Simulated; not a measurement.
# V_F-V_Mg in MgF2 (P4_2/mnm), charge 0

How does the lattice of MgF2 (P4_2/mnm) respond to V_F-V_Mg at charge 0, and which states lie at the filling edge? The model is a cell of 72 host atoms with 1 F and 1 Mg taken out.

Calculated with an electronic-structure code; plane-wave PAW DFT, PBEsol; relaxation and single points of a defect supercell.

## (1) Starting point

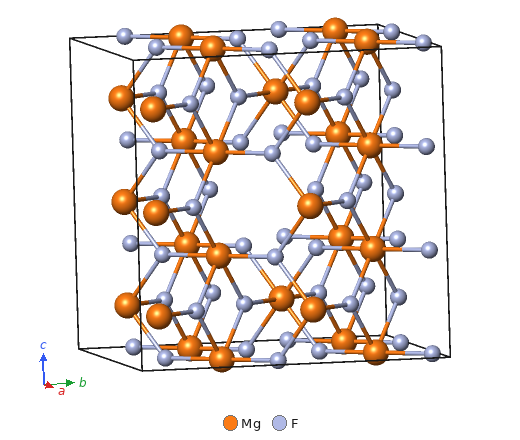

The cell as given, slightly off an axis (magnesium orange, fluorine light blue). Some periodic images of atoms are drawn too.

The cell holds 70 atoms: 23 Mg and 47 F. Its edges and angles: a = 9.279 Å, b = 9.279 Å, c = 9.191 Å, α = 90.0°, β = 90.0°, γ = 90.0°. It derives from MgF2 (space group P4_2/mnm). Nearest the centre at fractional (0.326, 0.674, 0.500): F31 at 2.24 Å, F26 at 2.24 Å, F27 at 2.24 Å, F33 at 2.24 Å, Mg60 at 2.75 Å, Mg66 at 2.75 Å, F28 at 2.99 Å, F32 at 3.22 Å.

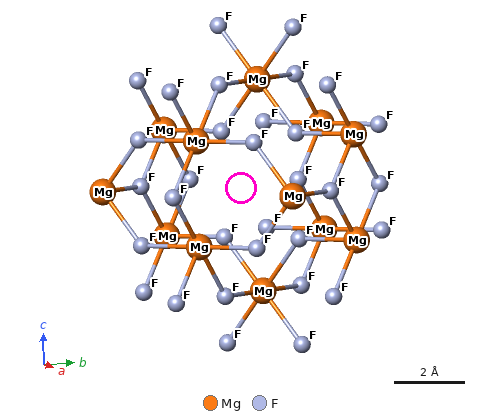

The atoms within 5 Å of the centre. A ring marks the centre wherever it is empty.

As a file:

```xyz
70
Lattice="9.2787 0.0000 0.0000 0.0000 9.2787 0.0000 0.0000 0.0000 9.1909" Properties=species:S:1:pos:R:3 pbc="T T T"
Mg    2.3197    2.3197    1.5318
Mg    0.0000    0.0000    0.0000
F     3.2315    3.2315    0.0000
F     3.7276    0.9118    1.5318
F     1.4079    1.4079    0.0000
F     0.9118    3.7276    1.5318
Mg    2.3197    2.3197    4.5955
Mg    0.0000    0.0000    3.0636
F     3.2315    3.2315    3.0636
F     3.7276    0.9118    4.5955
F     1.4079    1.4079    3.0636
F     0.9118    3.7276    4.5955
Mg    2.3197    2.3197    7.6591
Mg    0.0000    0.0000    6.1273
F     3.2315    3.2315    6.1273
F     3.7276    0.9118    7.6591
F     1.4079    1.4079    6.1273
F     0.9118    3.7276    7.6591
Mg    2.3197    6.9591    1.5318
Mg    0.0000    4.6394    0.0000
F     3.2315    7.8709    0.0000
F     3.7276    5.5512    1.5318
F     1.4079    6.0472    0.0000
F     0.9118    8.3669    1.5318
Mg    0.0000    4.6394    3.0636
F     3.2315    7.8709    3.0636
F     1.4079    6.0472    3.0636
F     0.9118    8.3669    4.5955
Mg    2.3197    6.9591    7.6591
Mg    0.0000    4.6394    6.1273
F     3.2315    7.8709    6.1273
F     3.7276    5.5512    7.6591
F     1.4079    6.0472    6.1273
F     0.9118    8.3669    7.6591
Mg    6.9591    2.3197    1.5318
Mg    4.6394    0.0000    0.0000
F     7.8709    3.2315    0.0000
F     8.3669    0.9118    1.5318
F     6.0472    1.4079    0.0000
F     5.5512    3.7276    1.5318
Mg    6.9591    2.3197    4.5955
Mg    4.6394    0.0000    3.0636
F     7.8709    3.2315    3.0636
F     8.3669    0.9118    4.5955
F     6.0472    1.4079    3.0636
F     5.5512    3.7276    4.5955
Mg    6.9591    2.3197    7.6591
Mg    4.6394    0.0000    6.1273
F     7.8709    3.2315    6.1273
F     8.3669    0.9118    7.6591
F     6.0472    1.4079    6.1273
F     5.5512    3.7276    7.6591
Mg    6.9591    6.9591    1.5318
Mg    4.6394    4.6394    0.0000
F     7.8709    7.8709    0.0000
F     8.3669    5.5512    1.5318
F     6.0472    6.0472    0.0000
F     5.5512    8.3669    1.5318
Mg    6.9591    6.9591    4.5955
Mg    4.6394    4.6394    3.0636
F     7.8709    7.8709    3.0636
F     8.3669    5.5512    4.5955
F     6.0472    6.0472    3.0636
F     5.5512    8.3669    4.5955
Mg    6.9591    6.9591    7.6591
Mg    4.6394    4.6394    6.1273
F     7.8709    7.8709    6.1273
F     8.3669    5.5512    7.6591
F     6.0472    6.0472    6.1273
F     5.5512    8.3669    7.6591
```

Screening for the image-charge correction: ε∞ = (2.03, 2.03, 2.06), ε0 = (5.73, 5.73, 4.84), from a response run on this crystal (DFPT, PBEsol) at that run's own cell.

The cell's shortest repeat is 9.2 Å.

Spin is on, and the cell's moment is fixed at 1 μB.

## (2) Geometry, PBEsol

Each atom starts 0.05 Å or so off its site in a random direction: a symmetric start keeps its symmetry, and would miss off-centre moves and Jahn–Teller distortions. Forces are taken at one point at (¼, ¼, ¼). The electron count is odd, so at least one spin is unpaired; this run locks the moment at 1 μB.

Input file q0_M1.relax/input.yaml:

```yaml
crystal:
  lattice:
    - [4.63936861, 0.0, 0.0]
    - [0.0, 4.63936861, 0.0]
    - [0.0, 0.0, 3.06364118]
  atoms:
    - { symbol: Mg, position: [0.5, 0.5, 0.5] }
    - { symbol: Mg, position: [0.0, 0.0, 0.0] }
    - { symbol: F, position: [0.69653738, 0.69653738, 0.0] }
    - { symbol: F, position: [0.80346262, 0.19653738, 0.5] }
    - { symbol: F, position: [0.30346262, 0.30346262, 0.0] }
    - { symbol: F, position: [0.19653738, 0.80346262, 0.5] }
  supercell: [2, 2, 3]
  defects: [{ vacancy: 27 }, { vacancy: 24 }]
basis:
  ecutwfc: 420
  xc_grid: 2
hamiltonian:
  xc: pbesol
  pseudopotentials: { kind: paw, paw: { folder: soft_1 }, xc_functional: pbe }
kpoints:
  mp_grid: { grid: [1, 1, 1], shift: [0.25, 0.25, 0.25] }
magnetization:
  spin_polarized: true
  initial_magnetization: 1
  spin_locking: { lock_magnetization: hard }
scf:
  occupations: { method: fixed }
  max_iter: 100
output:
  forces: true
  charged_corrections:
    epsilon: [2.03, 2.03, 2.06]
    static_epsilon: [5.73, 5.73, 4.84]
    defect_position: [0.325866, 0.674134, 0.5]
relax:
  f_tol: 0.02
  max_steps: 80
  random_displacement: { amplitude: 0.05, seed: 3140 }
checkpoint:
  write: "../q0_M1.relax.run"
  compress: false
  write_wavefunctions: true
  write_every: 100000
```

Run with:

```sh
$ dft run input.yaml --threads 8 --pin off --max-ram 15073MiB --backend cpu --events-out ev --progress --plain --runs-dir out
```

Numbers of over 12 decimals in the logs are rounded to 6 here.

The log of the run:

```text
[... repeated set-up lines and file paths are left out, and long positions are rounded to six places ...]
Engine: dft, aarch64-unknown-linux-gnu
Pseudopotentials: kind: paw
Pseudopotential: Mg, paw, valence charge 10, recommended cutoff 420 eV (normal), soft_1/Mg.paw
Pseudopotential: F, paw, valence charge 7, recommended cutoff 420 eV (normal), soft_1/F.paw
Functional definition: PBEsol
  exchange = pbesol_x
  correlation = pbesol_c
Crystal: 70 atoms, lattice volume = 791.292 Å³
Basis set: ecut = 420 eV, 15483 PW (Γ), exchange–correlation on 128×128×128 points (8 copies of the dense FFT grid, shifted against one another)
Bands: 350, of which v1, the nominal top of the filled ones, is band 280 counted from 1 (279 counted from 0)
Symmetry: 1 space group operations
k-points: 1
Non-local potential: Mg, projectors of the file, l = 0: 3, l = 1: 2, l = 2: 1
Non-local potential: F, projectors of the file, l = 0: 2, l = 1: 2, l = 2: 1
PAW form: soft (Blöchl's): semilocal exchange-correlation on the pseudo side does not see the compensation charge
PAW frozen core: Mg, regenerated for the run's functional, and the local potential with it (the file was generated under x = pbe(κ = 0.804, μ = 0.219515), c = pbe(β = 0.066725))
PAW frozen core: F, regenerated for the run's functional, and the local potential with it (the file was generated under x = pbe(κ = 0.804, μ = 0.219515), c = pbe(β = 0.066725))
PAW one-centre angular grid: Mg, 110 points (default); XC on 64 Gauss nodes
PAW one-centre angular grid: F, 110 points (default); XC on 64 Gauss nodes
Initial density: superposition of atomic densities (chi_scale 0.1, normalization cell, long waves kept (reshape's long-wave potential 0.51 eV rms))
Starting moments: Σ|m| = 1 μB on 70 of 70 sites
Initial wavefunctions: pseudopotential atomic-orbital guess
Functional: x = pbesol(κ = 0.804, μ = 0.123457), c = pbesol(β = 0.046)
SCF iter   1: F=—  HF=-81732.111015 eV  |F-HF|=—  |Δ(HF+E_count)|=         —  Δρ=6.27e-2 (↑5.63e-2 ↓6.27e-2)  dr2=7.59e1  dr2_m=8.73e-1  M=1.000 μB ∫|m|=1.080 μB  β_m=0.30  ethr=3.10e-3  ⟨swp⟩=4.0  Hψ=2084  notcnv=0  defer=136
preconditioner: auto → Resta (q_TF=auto, 2.575 Å⁻¹)  ε∞=3.0  [insulator: Δε(μ)=0.285 eV  Ē_g=18.032 eV  n_scr=250 (ndim 8)  ℏωp=25.6 eV  f_vac=0.020  ε∞_Penn≈3.0]
spin=Collinear: Resta preconditioning applied to the charge; magnetization (m = ρ↑ − ρ↓) channel mixes plain (no charge-response kernel on spin).
SCF iter   2: F=—  HF=-81715.345706 eV  |F-HF|=—  |Δ(HF+E_count)|=    1.68e1  Δρ=3.90e-2 (↑3.31e-2 ↓3.90e-2)  dr2=3.13e1  dr2_m=5.63e-1  M=1.000 μB ∫|m|=1.085 μB  β_m=0.46  ethr=3.10e-3  ⟨swp⟩=2.0  Hψ=1272  notcnv=0  defer=130
SCF iter   3: F=—  HF=-81710.285145 eV  |F-HF|=—  |Δ(HF+E_count)|=    5.06e0  Δρ=4.11e-2 (↑1.69e-2 ↓4.11e-2)  dr2=2.10e1  dr2_m=1.78e0  M=1.000 μB ∫|m|=1.132 μB  β_m=0.43  ethr=3.10e-3  ⟨swp⟩=2.5  Hψ=1273  notcnv=0  defer=130
SCF iter   4: F=—  HF=-81707.192308 eV  |F-HF|=—  |Δ(HF+E_count)|=    3.09e0  Δρ=2.84e-2 (↑6.93e-3 ↓2.84e-2)  dr2=8.27e0  dr2_m=1.28e0  M=1.000 μB ∫|m|=1.130 μB  β_m=0.49  ethr=3.10e-3  ⟨swp⟩=2.0  Hψ=1045  notcnv=0  defer=136
SCF iter   5: F=—  HF=-81707.103500 eV  |F-HF|=—  |Δ(HF+E_count)|=   8.88e-2  Δρ=2.26e-2 (↑7.58e-3 ↓2.26e-2)  dr2=5.52e0  dr2_m=5.71e-1  M=1.000 μB ∫|m|=1.105 μB  β_m=0.41  ethr=1.48e-3  ⟨swp⟩=2.0  Hψ=1104  notcnv=0  defer=137
SCF iter   6: F=—  HF=-81706.607447 eV  |F-HF|=—  |Δ(HF+E_count)|=   4.96e-1  Δρ=1.84e-2 (↑3.30e-3 ↓1.84e-2)  dr2=2.91e0  dr2_m=5.05e-1  M=1.000 μB ∫|m|=1.112 μB  β_m=0.36  ethr=9.88e-4  ⟨swp⟩=2.5  Hψ=869  notcnv=0  defer=137
SCF iter   7: F=—  HF=-81706.340222 eV  |F-HF|=—  |Δ(HF+E_count)|=   2.67e-1  Δρ=1.45e-2 (↑2.33e-3 ↓1.45e-2)  dr2=1.61e0  dr2_m=3.66e-1  M=1.000 μB ∫|m|=1.095 μB  β_m=0.58  ethr=5.21e-4  ⟨swp⟩=2.0  Hψ=764  notcnv=0  defer=137
SCF iter   8: F=—  HF=-81706.421452 eV  |F-HF|=—  |Δ(HF+E_count)|=   8.12e-2  Δρ=2.28e-2 (↑2.20e-3 ↓2.28e-2)  dr2=4.40e0  dr2_m=8.86e-1  M=1.000 μB ∫|m|=1.131 μB  β_m=0.44  ethr=2.89e-4  ⟨swp⟩=2.0  Hψ=866  notcnv=0  defer=137  recentre
SCF iter   9: F=—  HF=-81706.317850 eV  |F-HF|=—  |Δ(HF+E_count)|=   1.04e-1  Δρ=2.42e-2 (↑1.10e-3 ↓2.42e-2)  dr2=4.69e0  dr2_m=1.04e0  M=1.000 μB ∫|m|=1.127 μB  β_m=0.39  ethr=2.89e-4  ⟨swp⟩=2.0  Hψ=952  notcnv=0  defer=137
SCF iter  10: F=—  HF=-81706.318864 eV  |F-HF|=—  |Δ(HF+E_count)|=   1.01e-3  Δρ=2.08e-2 (↑9.61e-4 ↓2.08e-2)  dr2=3.57e0  dr2_m=7.52e-1  M=1.000 μB ∫|m|=1.119 μB  β_m=0.34  ethr=2.89e-4  ⟨swp⟩=2.0  Hψ=671  notcnv=0  defer=136
SCF iter  11: F=—  HF=-81706.219048 eV  |F-HF|=—  |Δ(HF+E_count)|=   9.98e-2  Δρ=7.29e-3 (↑5.75e-4 ↓7.29e-3)  dr2=4.25e-1  dr2_m=9.70e-2  M=1.000 μB ∫|m|=1.077 μB  β_m=0.34  ethr=2.89e-4  ⟨swp⟩=2.0  Hψ=723  notcnv=0  defer=133
SCF iter  12: F=—  HF=-81706.238878 eV  |F-HF|=—  |Δ(HF+E_count)|=   1.98e-2  Δρ=1.15e-2 (↑5.36e-4 ↓1.15e-2)  dr2=1.03e0  dr2_m=2.37e-1  M=1.000 μB ∫|m|=1.090 μB  β_m=0.33  ethr=7.61e-5  ⟨swp⟩=2.0  Hψ=686  notcnv=0  defer=137  recentre
SCF iter  13: F=—  HF=-81706.214655 eV  |F-HF|=—  |Δ(HF+E_count)|=   2.42e-2  Δρ=4.03e-3 (↑4.23e-4 ↓4.03e-3)  dr2=1.16e-1  dr2_m=3.09e-2  M=1.000 μB ∫|m|=1.073 μB  β_m=0.38  ethr=7.61e-5  ⟨swp⟩=2.0  Hψ=726  notcnv=0  defer=137
SCF iter  14: F=—  HF=-81706.220825 eV  |F-HF|=—  |Δ(HF+E_count)|=   6.17e-3  Δρ=5.81e-3 (↑1.86e-4 ↓5.81e-3)  dr2=2.70e-1  dr2_m=6.16e-2  M=1.000 μB ∫|m|=1.076 μB  β_m=0.45  ethr=2.08e-5  ⟨swp⟩=3.0  Hψ=665  notcnv=0  defer=137
SCF iter  15: F=—  HF=-81706.217836 eV  |F-HF|=—  |Δ(HF+E_count)|=   2.99e-3  Δρ=3.27e-3 (↑7.06e-5 ↓3.27e-3)  dr2=7.75e-2  dr2_m=1.94e-2  M=1.000 μB ∫|m|=1.073 μB  β_m=0.41  ethr=2.08e-5  ⟨swp⟩=3.0  Hψ=582  notcnv=0  defer=137
SCF iter  16: F=—  HF=-81706.216516 eV  |F-HF|=—  |Δ(HF+E_count)|=   1.32e-3  Δρ=2.45e-3 (↑5.98e-5 ↓2.45e-3)  dr2=4.44e-2  dr2_m=1.08e-2  M=1.000 μB ∫|m|=1.073 μB  β_m=0.32  ethr=1.39e-5  ⟨swp⟩=2.0  Hψ=573  notcnv=0  defer=137
SCF iter  17: F=—  HF=-81706.215745 eV  |F-HF|=—  |Δ(HF+E_count)|=   7.71e-4  Δρ=1.78e-3 (↑6.23e-5 ↓1.78e-3)  dr2=2.28e-2  dr2_m=5.79e-3  M=1.000 μB ∫|m|=1.073 μB  β_m=0.66  ethr=7.95e-6  ⟨swp⟩=1.5  Hψ=571  notcnv=0  defer=131
SCF iter  18: F=—  HF=-81706.215135 eV  |F-HF|=—  |Δ(HF+E_count)|=   6.10e-4  Δρ=9.07e-4 (↑6.86e-5 ↓9.07e-4)  dr2=6.68e-3  dr2_m=1.37e-3  M=1.000 μB ∫|m|=1.072 μB  β_m=0.54  ethr=4.07e-6  ⟨swp⟩=2.0  Hψ=731  notcnv=0  defer=136
SCF iter  19: F=—  HF=-81706.217162 eV  |F-HF|=—  |Δ(HF+E_count)|=   2.03e-3  Δρ=1.56e-3 (↑6.89e-5 ↓1.56e-3)  dr2=1.84e-2  dr2_m=4.25e-3  M=1.000 μB ∫|m|=1.073 μB  β_m=0.38  ethr=1.19e-6  ⟨swp⟩=2.0  Hψ=927  notcnv=0  defer=131  recentre
[...]
SCF iter  23: F=—  HF=-81706.216658 eV  |F-HF|=—  |Δ(HF+E_count)|=   2.46e-8  Δρ=2.63e-5 (↑2.44e-6 ↓2.63e-5)  dr2=5.66e-6  dr2_m=1.19e-6  M=1.000 μB ∫|m|=1.072 μB  β_m=0.46  ethr=1.79e-9  ⟨swp⟩=3.0  Hψ=1514  notcnv=0
SCF iter  24: F=—  HF=-81706.216659 eV  |F-HF|=—  |Δ(HF+E_count)|=   4.42e-7  Δρ=2.97e-5 (↑1.32e-6 ↓2.97e-5)  dr2=7.31e-6  dr2_m=1.59e-6  M=1.000 μB ∫|m|=1.072 μB  β_m=0.34  ethr=1.01e-9  ⟨swp⟩=3.0  Hψ=1274  notcnv=0
SCF iter  25: F=—  HF=-81706.216659 eV  |F-HF|=—  |Δ(HF+E_count)|=   3.14e-8  Δρ=1.59e-5 (↑8.94e-7 ↓1.59e-5)  dr2=2.14e-6  dr2_m=4.54e-7  M=1.000 μB ∫|m|=1.072 μB  β_m=0.32  ethr=1.01e-9  ⟨swp⟩=2.0  Hψ=997  notcnv=0
SCF iter  26: F=-81706.216659 eV  HF=-81706.216659 eV  |F-HF|=9.05e-9  |Δ(HF+E_count)|=   5.07e-8  Δρ=2.14e-6 (↑4.25e-7 ↓2.14e-6)  dr2=3.82e-8  dr2_m=8.93e-9  M=1.000 μB ∫|m|=1.072 μB  ethr=3.84e-10  ⟨swp⟩=2.0  Hψ=1001  notcnv=0
SCF 1 converged in 26 iterations: F = -81706.216659 eV  dr2 = 3.82e-8
  greatest PAW one-centre occupation: 1.000 electrons in one spin orbital (limit 2), on the Mg atom at site 52 (counted from 0), in its partial waves of l = 0
relax step   1: F+E_penalty+E_count = -81706.21665879 eV  Δ(F+E_penalty+E_count) = +0.000e0 eV  max|allowed force component| = 1.559e0 eV/Å  Δτ_max = 0.0000 Å  (26 SCF iters, dr2 threshold 1.00e-5 eV, accepted)
[... the SCF cycles and remarks between the steps are left out from here to the last step ...]
relax step   2: F+E_penalty+E_count = -81707.04866340 eV  Δ(F+E_penalty+E_count) = -8.320e-1 eV  max|allowed force component| = 8.185e-1 eV/Å  Δτ_max = 0.0996 Å  (20 SCF iters, dr2 threshold 1.00e-4 eV, accepted)
relax step   3: F+E_penalty+E_count = -81707.66987522 eV  Δ(F+E_penalty+E_count) = -6.212e-1 eV  max|allowed force component| = 1.529e-1 eV/Å  Δτ_max = 0.1137 Å  (27 SCF iters, dr2 threshold 4.19e-5 eV, accepted)
relax step   4: F+E_penalty+E_count = -81707.67815143 eV  Δ(F+E_penalty+E_count) = -8.276e-3 eV  max|allowed force component| = 1.734e-2 eV/Å  Δτ_max = 0.0293 Å  (18 SCF iters, dr2 threshold 1.46e-6 eV, accepted)
iter 1 solved again at ethr=4.07e-12 eV; its pass at ethr=3.10e-3 eV (dr2=2.28e-8 eV) is discarded
SCF iter   1: F=—  HF=-81707.678151 eV  |F-HF|=—  |Δ(HF+E_count)|=         —  Δρ=1.79e-6 (↑3.34e-7 ↓1.79e-6)  dr2=2.57e-8  dr2_m=6.09e-9  M=1.000 μB ∫|m|=1.069 μB  β_m=0.30  ethr=4.07e-12  ⟨swp⟩=1.0  Hψ=1706  notcnv=0  defer=132
SCF iter   2: F=—  HF=-81707.678151 eV  |F-HF|=—  |Δ(HF+E_count)|=   4.76e-8  Δρ=2.57e-5 (↑4.35e-7 ↓2.57e-5)  dr2=5.79e-6  dr2_m=1.17e-6  M=1.000 μB ∫|m|=1.069 μB  β_m=0.16  ethr=4.07e-12  ⟨swp⟩=3.0  Hψ=1420  notcnv=0  recentre
iter 3 did not close the SCF: its close was put off for a magnetic moment that had not settled (scf_convergence_deferred on its scf_iter line)
SCF iter   3: F=-81707.678151 eV  HF=-81707.678151 eV  |F-HF|=1.65e-8  |Δ(HF+E_count)|=   4.67e-8  Δρ=1.77e-6 (↑2.74e-7 ↓1.77e-6)  dr2=2.57e-8  dr2_m=5.83e-9  M=1.000 μB ∫|m|=1.069 μB  β_m=0.16  ethr=4.07e-12  ⟨swp⟩=1.5  Hψ=1566  notcnv=0
iter 4 did not close the SCF: its close was put off for a magnetic moment that had not settled (scf_convergence_deferred on its scf_iter line)
SCF iter   4: F=-81707.678151 eV  HF=-81707.678151 eV  |F-HF|=4.92e-9  |Δ(HF+E_count)|=   1.24e-9  Δρ=1.12e-6 (↑2.02e-7 ↓1.12e-6)  dr2=1.04e-8  dr2_m=2.27e-9  M=1.000 μB ∫|m|=1.069 μB  β_m=0.12  ethr=4.07e-12  ⟨swp⟩=1.0  Hψ=1276  notcnv=0
SCF iter   5: F=-81707.678151 eV  HF=-81707.678151 eV  |F-HF|=9.90e-10  |Δ(HF+E_count)|=   2.14e-9  Δρ=5.24e-7 (↑9.24e-8 ↓5.24e-7)  dr2=2.43e-9  dr2_m=4.70e-10  M=1.000 μB ∫|m|=1.069 μB  ethr=1.86e-12  ⟨swp⟩=1.0  Hψ=1322  notcnv=0
SCF 5 converged in 5 iterations: F = -81707.678151 eV  dr2 = 2.43e-9
relax step   5: F+E_penalty+E_count = -81707.67815145 eV  Δ(F+E_penalty+E_count) = -1.835e-8 eV  max|allowed force component| = 1.733e-2 eV/Å  Δτ_max = 0.0000 Å  (5 SCF iters, accepted)
NSCF: frozen V_eff on 1 k-points
the band table was solved once a step of the walk had ended and its energy, with any forces and stress, was formed, with the checks that follow a solve (2975 applications of the Hamiltonian). They found nothing against the state; [...]
SCF converged after 5 iterations
Magnetization: 1.0000 μB (280.0000 up, 279.0000 down)
Absolute magnetization: 1.0697 μB (∫|ρ↑−ρ↓|, with the PAW one-centre terms)
Spin contamination: 0.0010 ħ² per cell (⟨S²⟩ above its minimum at these occupations)
Per-site moments (μB) at R_I (Å): [(-1.759863282298686e-6, 0.816693), (-3.89631148989902e-5, 0.819397), (0.000890751, 0.818891), [... 67 left out ...]
Free energy (F): -81707.678151 eV
Harris-Foulkes:  -81707.678151 eV  (|F-HF|=9.90e-10)
Internal energy: -81707.678151 eV  (E = F + TS)
E sigma→0 (E₀):  -81707.678151 eV
Fermi energy:    2.045319 (↑ 1.817892, ↓ 2.045319) eV
--- Per-component energies (eV) ---
  E_band       = -9715.198603
  E_kinetic    = 10970.049755
  E_local      = -66629.617457  (includes V_loc(G=0)·N_el)
  E_nonlocal   = 8605.927328
  E_hartree    = 23577.871282
  E_xc         = -4200.796000
  E_vxc        = -5425.541270  (∫ρ·V_xc dr)
  E_paw        = -15983.424530  (= ΣΔE_a)
  E_vpaw       = -4391.789728  (= ΣTr[D̂ρ^β])
  E_aug_tail   = 0.028781  (compensation charges beyond the density's cutoff)
  E_ewald      = -38051.065948
  E_core_change = 3.348639  (= ΣΔE_core)
  E_smearing   = -0.000000  (= −TS)
  E_closure    = 0.000000  (closes the sum)
  Σ components = -81707.678151   (vs F -81707.678151, Δ=0.00e0)
--- Forces (eV/Å), atoms counted from 1 ---
  atom   1  Mg    -0.00461880    -0.00547451     0.00389730
  atom   2  Mg     0.00588534    -0.00795383     0.00163393
  [... 16 atoms left out ...]
  atom  19  Mg    -0.00749254     0.00828665     0.01373471
  [... 2 atoms left out ...]
  atom  22  F      0.00804205    -0.00944923    -0.00199646
  [... 3 atoms left out ...]
  atom  26  F      0.00038986     0.00262151    -0.00228446
  atom  27  F     -0.00680611     0.00067527    -0.00052392
  atom  28  F     -0.01166138     0.00792677     0.00058553
  [... 2 atoms left out ...]
  atom  31  F     -0.00058792     0.00364865    -0.00124803
  atom  32  F      0.00620892    -0.00884989     0.00655639
  atom  33  F      0.00028168     0.00643178     0.00097134
  [... 26 atoms left out ...]
  atom  60  Mg    -0.00674046     0.00607765     0.01732556
  [... 5 atoms left out ...]
  atom  66  Mg    -0.00471064     0.00878517    -0.01595201
  [... 4 atoms left out ...]
  max |Σ_I F_I| component: 3.97e-5 eV/Å
--- Band table (eV) ---
  k-point 0 ↑: bands = ["-69.2764", "-69.2756", "-68.8713", "-68.7232", [... 342 left out ...] "17.3990", "17.4637", "17.4663", "17.5236"]
  k-point 0 ↓: bands = ["-69.2764", "-69.2756", "-68.8713", "-68.7233", [... 342 left out ...] "17.4074", "17.4681", "17.4721", "17.5333"]
--- Relaxed structure (5 steps of the walk, 5 accepted, 0 SCFs on fresh bases) ---
  F+E_penalty+E_count = -81707.67815145 eV   max|allowed force component| = 1.733e-2 eV/Å
  atoms:
    - { symbol: Mg, position: [0.248007, 0.252356, 0.166479] }
    - { symbol: Mg, position: [0.001585, -0.000979, -6.686312359051914e-6] }
    [... 16 atoms left out ...]
    - { symbol: Mg, position: [0.250157, 0.750265, 0.170354] }
    [... 2 atoms left out ...]
    - { symbol: F, position: [0.404512, 0.596105, 0.166752] }
    [... 3 atoms left out ...]
    - { symbol: F, position: [0.360945, 0.849729, 0.317113] }
    - { symbol: F, position: [0.150673, 0.640110, 0.317442] }
    - { symbol: F, position: [0.098058, 0.902689, 0.499965] }
    [... 2 atoms left out ...]
    - { symbol: F, position: [0.360312, 0.850003, 0.682685] }
    - { symbol: F, position: [0.404567, 0.596115, 0.833193] }
    - { symbol: F, position: [0.150805, 0.639400, 0.683046] }
    [... 26 atoms left out ...]
    - { symbol: Mg, position: [0.508714, 0.491886, 0.318107] }
    [... 5 atoms left out ...]
    - { symbol: Mg, position: [0.508732, 0.491821, 0.681916] }
    [... 4 atoms left out ...]
```

The job ended after 2 min (8 threads of Arm Neoverse V2, shared host; peak memory 3.1 GiB).

[end of part 1 of 2]

[Logs are printed without paths, hosts, clocks, repeated set-up lines and the standing remarks that a program may print on its own settings, such as how far it seeks lower states.]

[Hosts, paths, dates, database ids (printed as entryN), source tags and the programs' standing remarks are cut or masked in the printed files.]

[A defect's name tells the site on which it was built; relaxed atoms can leave that site.]

[For some hosts the program warned that the k-mesh of the response run may be too coarse for force constants and the static dielectric constant; such warnings are not shown here.]
